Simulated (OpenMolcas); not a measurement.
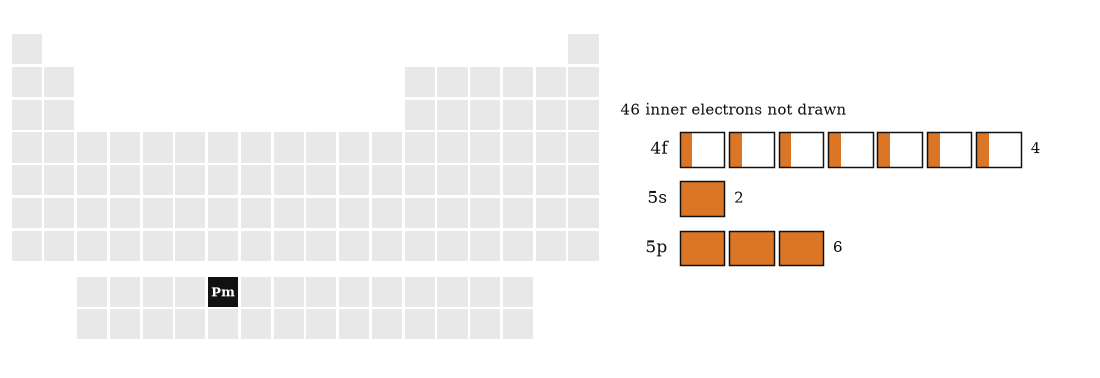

Left, the place of promethium in the periodic table; right, the outer shells of the leading configuration of the lowest level: a box for each of the 2l + 1 orbitals, shaded by the share of the shell that is filled, with the electron count at the right.

## Run report: Pm³⁺, multiconfigurational calculation (part 1 of 2)

- system: Pm³⁺, among 6 point charges of −1 e at 2.63 Å, trigonal prism (D3h), axial distortion 1.08, whose field is part of the energies.
- method: state-averaged CASSCF, active space 4 electrons in the shell 4f, basis ANO-RCC-VTZP, DKH2 scalar Hamiltonian, spin-orbit coupling by RASSI with atomic mean-field integrals (OpenMolcas)

## Input
```
&GATEWAY
Coord
1

Pm 0.0 0.0 0.0
Basis=ANO-RCC-VTZP
Group=NoSym
NoMove
AngMom=0.0 0.0 0.0
AMFI
XField
6 Angstrom 0
2.101185 0.000000 1.581747 -1.000000
-1.050592 1.819679 1.581747 -1.000000
-1.050592 -1.819679 1.581747 -1.000000
2.101185 0.000000 -1.581747 -1.000000
-1.050592 1.819679 -1.581747 -1.000000
-1.050592 -1.819679 -1.581747 -1.000000
&SEWARD
&RASSCF
FileOrb=start.orb
Symmetry=1
Spin=5
nActEl=4 0 0
Inactive=27
Ras2=7
CIRoot=35 35 1
SDav=35
CIMx=300
Iter=120 100
PrWF=0.3
OrbListing=Nothing
MaxOrb=0
>>> COPY $Project.JobIph JOB001
&RASSCF
FileOrb=start.orb
Symmetry=1
Spin=3
nActEl=4 0 0
Inactive=27
Ras2=7
CIRoot=162 162 1
SDav=210
CIMx=300
Iter=120 100
PrWF=0.3
OrbListing=Nothing
MaxOrb=0
CIOnly
>>> COPY $Project.JobIph JOB002
&RASSCF
FileOrb=start.orb
Symmetry=1
Spin=1
nActEl=4 0 0
Inactive=27
Ras2=7
CIRoot=162 162 1
SDav=196
CIMx=300
Iter=120 100
PrWF=0.3
OrbListing=Nothing
MaxOrb=0
CIOnly
>>> COPY $Project.JobIph JOB003
&RASSI
NrOfJobIphs=3 33 106 31
1 2 3 4 5 6 7 8 9 10 11 12 13 14 15 16 17 18 19 20 21 22 23 24 25 26 27
28 29 30 31 32 33
1 2 3 4 5 6 7 8 9 10 11 12 13 14 15 16 17 18 19 20 21 22 23 24 25 26 27
28 29 30 31 32 33 34 35 36 37 38 39 40 41 42 43 44 45 46 47 48 49 50 51
52 53 54 55 56 57 58 59 60 61 62 63 64 65 66 67 68 69 70 71 72 73 74 75
76 77 78 79 80 81 82 83 84 85 86 87 88 89 90 91 92 93 94 95 96 97 98 99
100 101 102 103 104 105 106
1 2 3 4 5 6 7 8 9 10 11 12 13 14 15 16 17 18 19 20 21 22 23 24 25 26 27
28 29 30 31
IphNames
JOB001
JOB002
JOB003
EJob
SpinOrbit
DIPRint=1.0
SOCoupling=1000.0
Subsets=2
Property=9
'ANGMOM' 1 'ANGMOM' 2 'ANGMOM' 3 'MLTPL  1' 1 'MLTPL  1' 2 'MLTPL  1' 3
'AMFI' 1 'AMFI' 2 'AMFI' 3
SOProperty=3
'ANGMOM' 1 'ANGMOM' 2 'ANGMOM' 3
```

The file start.orb holds starting orbitals from an earlier step. A driver script formed the levels outside the program, from RASSI's spin-orbit matrix and the active-space energies, averaged over the components of each term or state.

Hardware: 1 CPU thread, shared host.

Command:
```bash
OMP_NUM_THREADS=1 MOLCAS_MEM=2252 MOLCAS_PROJECT=a pymolcas a.inp > a.log  # once for each step of the input, in one work folder
```

## The program's output (extracts)
```
--- SEWARD ---
Basis set label: PM.ANO-RCC...8S7P5D3F2G1H.

      Electronic valence basis set:
      ------------------
      Associated Effective Charge  61.000000 au
      Associated Actual Charge     61.000000 au
      Nuclear Model: Point charge

      Shell  nPrim  nBasis  Cartesian Spherical Contaminant
         s      25       8        X
         p      22       7        X
         d      15       5                 X
         f      11       3                 X
         g       4       2                 X
         h       2       1                 X
                  Relativistic Douglas-Kroll-Hess integrals:
                    - DKH order of Hamiltonian: 2
                    - DKH order of Properties : 0
                  Atomic mean-field integrals
--- RASSCF ---
Wave function specifications:
      -----------------------------

      Number of closed shell electrons          54
      Number of electrons in active shells       4
      Max number of holes in RAS1 space          0
      Max nr of electrons in RAS3 space          0
      Number of inactive orbitals               27
      Number of active orbitals                  7
      Number of secondary orbitals              70
      Spin quantum number                      2.0
      State symmetry                             1
Orbital specifications:
      -----------------------

      Symmetry species                           1
                                                 a
      Frozen orbitals                            0
      Inactive orbitals                         27
      Active orbitals                            7
      RAS1 orbitals                              0
      RAS2 orbitals                              7
      RAS3 orbitals                              0
      Secondary orbitals                        70
      Deleted orbitals                           0
      Number of basis functions                104
      Number of CSFs                            35
      Number of root(s) required                35
      Iter CI   SX   CI       RASSCF       Energy    max ROT     max BLB   max BLB  Level Ln srch  Step   QN
          iter iter root      energy       change     param      element    value   shift minimum  type update
 Nr of preliminary CI iterations:   1
      Total energies have been shifted. Add               -10000.00 au
        1   1   12    0   -14.30583111    0.00E+00  -1.00E-01*  27  43 1 -2.87E-01*  0.10   0.00    SX    NO
        2   1   13    0   -14.41534423   -1.10E-01*  6.14E-02   21  49 1 -1.40E-01*  0.53   0.00    SX    NO
        3   1   12    0   -14.44541175   -3.01E-02* -2.81E-02   19  47 1  6.73E-02*  0.31   0.00    SX    NO
        4   1   12    0   -14.45117521   -5.76E-03* -1.81E-02   21  49 1 -3.75E-02*  0.43   0.00    SX    NO
        5   1   11    0   -14.45322185   -2.05E-03*  6.06E-03   19  47 1  2.10E-02*  0.36   0.65    QN   YES
        6   1    9    0   -14.45408095   -8.59E-04* -2.13E-04   25  51 1  7.62E-04*  0.38   1.02    QN   YES
        7   1    9    0   -14.45408222   -1.27E-06* -1.55E-04   25  51 1  3.73E-04*  0.38   1.33    QN   YES
        8   1    8    0   -14.45408241   -1.89E-07* -5.15E-05   26  47 1 -8.77E-05   0.38   1.11    QN   YES
        9   1    7    0   -14.45408242   -1.15E-08*  2.75E-05   27  40 1 -2.09E-05   0.38   0.99    QN   YES
       10   1    6    0   -14.45408242   -1.64E-09   3.96E-06   27  40 1 -6.48E-06   0.38   0.95    QN   YES
      Convergence after 10 iterations
       11   1    6    0   -14.45408242   -1.38E-10   3.96E-06   21  49 1  1.05E-06   0.38   0.95    QN   YES
      Natural orbitals and occupation numbers for root  1
      sym 1:   0.734409   0.333410   0.837589   0.215289   0.837590   0.333410   0.708303
      Natural orbitals and occupation numbers for root  2
      sym 1:   0.576952   0.439742   0.779086   0.423048   0.966412   0.220914   0.593846
      Natural orbitals and occupation numbers for root  3
      sym 1:   0.962723   0.403237   0.634041   0.237795   0.403423   0.596577   0.762206
::    RASSCF root number  1 Total energy: -10014.52337100
::    RASSCF root number  2 Total energy: -10014.52331534
::    RASSCF root number  3 Total energy: -10014.52331534
::    RASSCF root number  4 Total energy: -10014.52317186
::    RASSCF root number  5 Total energy: -10014.52317186
::    RASSCF root number  6 Total energy: -10014.52302535
::    RASSCF root number  7 Total energy: -10014.52302508
::    RASSCF root number  8 Total energy: -10014.52301911
::    RASSCF root number  9 Total energy: -10014.52298144
::    RASSCF root number 10 Total energy: -10014.52288644
::    RASSCF root number 11 Total energy: -10014.52288644
::    RASSCF root number 12 Total energy: -10014.52288193
::    RASSCF root number 13 Total energy: -10014.52288193
::    RASSCF root number 14 Total energy: -10014.45440038
::    RASSCF root number 15 Total energy: -10014.45437884
::    RASSCF root number 16 Total energy: -10014.45408884
::    RASSCF root number 17 Total energy: -10014.45408825
::    RASSCF root number 18 Total energy: -10014.45400223
::    RASSCF root number 19 Total energy: -10014.45400223
::    RASSCF root number 20 Total energy: -10014.45386713
::    RASSCF root number 21 Total energy: -10014.45386713
::    RASSCF root number 22 Total energy: -10014.41498776
::    RASSCF root number 23 Total energy: -10014.41496437
::    RASSCF root number 24 Total energy: -10014.41480084
::    RASSCF root number 25 Total energy: -10014.41480084
::    RASSCF root number 26 Total energy: -10014.41452649
::    RASSCF root number 27 Total energy: -10014.41452649
::    RASSCF root number 28 Total energy: -10014.41444774
::    RASSCF root number 29 Total energy: -10014.41444774
::    RASSCF root number 30 Total energy: -10014.41440802
--- RASSCF ---
Wave function specifications:
      -----------------------------

      Number of closed shell electrons          54
      Number of electrons in active shells       4
      Max number of holes in RAS1 space          0
      Max nr of electrons in RAS3 space          0
      Number of inactive orbitals               27
      Number of active orbitals                  7
      Number of secondary orbitals              70
      Spin quantum number                      1.0
      State symmetry                             1
Orbital specifications:
      -----------------------

      Symmetry species                           1
                                                 a
      Frozen orbitals                            0
      Inactive orbitals                         27
      Active orbitals                            7
      RAS1 orbitals                              0
      RAS2 orbitals                              7
      RAS3 orbitals                              0
      Secondary orbitals                        70
      Deleted orbitals                           0
      Number of basis functions                104
      Number of CSFs                           210
      Number of root(s) required               162
      Iter CI   SX   CI       RASSCF       Energy    max ROT     max BLB   max BLB  Level Ln srch  Step   QN
          iter iter root      energy       change     param      element    value   shift minimum  type update
 Nr of preliminary CI iterations:   1
        1   1    0    0-10014.36019469    0.00E+00   0.00E+00   29  63 1 -7.64E-03*  0.00   0.00    SX    NO
      Natural orbitals and occupation numbers for root  1
      sym 1:   0.597524   0.552103   0.595764   0.512160   0.595764   0.552103   0.594584
      Natural orbitals and occupation numbers for root  2
      sym 1:   0.596357   0.552092   0.595770   0.512138   0.595770   0.552092   0.595781
      Natural orbitals and occupation numbers for root  3
      sym 1:   0.573261   0.563290   0.583681   0.561863   0.573219   0.563715   0.580970
::    RASSCF root number  1 Total energy: -10014.44081592
::    RASSCF root number  2 Total energy: -10014.44081587
::    RASSCF root number  3 Total energy: -10014.44081248
::    RASSCF root number  4 Total energy: -10014.44081248
::    RASSCF root number  5 Total energy: -10014.44078436
::    RASSCF root number  6 Total energy: -10014.44078436
::    RASSCF root number  7 Total energy: -10014.44077488
::    RASSCF root number  8 Total energy: -10014.44077488
::    RASSCF root number  9 Total energy: -10014.44075022
::    RASSCF root number 10 Total energy: -10014.44074471
::    RASSCF root number 11 Total energy: -10014.44071378
::    RASSCF root number 12 Total energy: -10014.44071378
::    RASSCF root number 13 Total energy: -10014.44069115
::    RASSCF root number 14 Total energy: -10014.44069115
::    RASSCF root number 15 Total energy: -10014.44068325
::    RASSCF root number 16 Total energy: -10014.41823176
::    RASSCF root number 17 Total energy: -10014.41814022
::    RASSCF root number 18 Total energy: -10014.41814021
::    RASSCF root number 19 Total energy: -10014.41790106
::    RASSCF root number 20 Total energy: -10014.41790106
::    RASSCF root number 21 Total energy: -10014.41773014
::    RASSCF root number 22 Total energy: -10014.41773014
::    RASSCF root number 23 Total energy: -10014.41762758
::    RASSCF root number 24 Total energy: -10014.41761736
::    RASSCF root number 25 Total energy: -10014.41748953
::    RASSCF root number 26 Total energy: -10014.41748953
::    RASSCF root number 27 Total energy: -10014.40944719
::    RASSCF root number 28 Total energy: -10014.40935877
::    RASSCF root number 29 Total energy: -10014.40935877
::    RASSCF root number 30 Total energy: -10014.40915358
--- RASSCF ---
Wave function specifications:
      -----------------------------

      Number of closed shell electrons          54
      Number of electrons in active shells       4
      Max number of holes in RAS1 space          0
      Max nr of electrons in RAS3 space          0
      Number of inactive orbitals               27
      Number of active orbitals                  7
      Number of secondary orbitals              70
      Spin quantum number                      0.0
      State symmetry                             1
Orbital specifications:
      -----------------------

      Symmetry species                           1
                                                 a
      Frozen orbitals                            0
      Inactive orbitals                         27
      Active orbitals                            7
      RAS1 orbitals                              0
      RAS2 orbitals                              7
      RAS3 orbitals                              0
      Secondary orbitals                        70
      Deleted orbitals                           0
      Number of basis functions                104
      Number of CSFs                           196
      Number of root(s) required               162
      Iter CI   SX   CI       RASSCF       Energy    max ROT     max BLB   max BLB  Level Ln srch  Step   QN
          iter iter root      energy       change     param      element    value   shift minimum  type update
 Nr of preliminary CI iterations:   1
        1   1    0    0-10014.29060353    0.00E+00   0.00E+00   29  63 1 -1.34E-02*  0.00   0.00    SX    NO
      Natural orbitals and occupation numbers for root  1
      sym 1:   0.782709   0.505225   0.645457   0.135890   0.645457   0.505302   0.779961
      Natural orbitals and occupation numbers for root  2
      sym 1:   0.782709   0.505302   0.645457   0.135890   0.645457   0.505225   0.779961
      Natural orbitals and occupation numbers for root  3
      sym 1:   0.686158   0.687230   0.183211   0.894741   0.183550   0.687227   0.677883
::    RASSCF root number  1 Total energy: -10014.39084051
::    RASSCF root number  2 Total energy: -10014.39084051
::    RASSCF root number  3 Total energy: -10014.39063540
::    RASSCF root number  4 Total energy: -10014.39063540
::    RASSCF root number  5 Total energy: -10014.39052113
::    RASSCF root number  6 Total energy: -10014.39052072
::    RASSCF root number  7 Total energy: -10014.39044219
::    RASSCF root number  8 Total energy: -10014.39044219
::    RASSCF root number  9 Total energy: -10014.39037506
::    RASSCF root number 10 Total energy: -10014.39037506
::    RASSCF root number 11 Total energy: -10014.39032452
::    RASSCF root number 12 Total energy: -10014.39029882
::    RASSCF root number 13 Total energy: -10014.39025846
::    RASSCF root number 14 Total energy: -10014.39025846
::    RASSCF root number 15 Total energy: -10014.39022440
::    RASSCF root number 16 Total energy: -10014.39022440
::    RASSCF root number 17 Total energy: -10014.39021231
::    RASSCF root number 18 Total energy: -10014.37552872
::    RASSCF root number 19 Total energy: -10014.37552871
::    RASSCF root number 20 Total energy: -10014.37546147
::    RASSCF root number 21 Total energy: -10014.37533829
::    RASSCF root number 22 Total energy: -10014.37533829
::    RASSCF root number 23 Total energy: -10014.36445569
::    RASSCF root number 24 Total energy: -10014.36425366
::    RASSCF root number 25 Total energy: -10014.36425366
::    RASSCF root number 26 Total energy: -10014.36384426
::    RASSCF root number 27 Total energy: -10014.36384426
::    RASSCF root number 28 Total energy: -10014.36376550
::    RASSCF root number 29 Total energy: -10014.36376550
::    RASSCF root number 30 Total energy: -10014.36339169
```

(Continued in part 2.) Outcome of the run: converged.

Timing: the OpenMolcas run behind this took 83 s of wall time on one thread (processor not recorded).
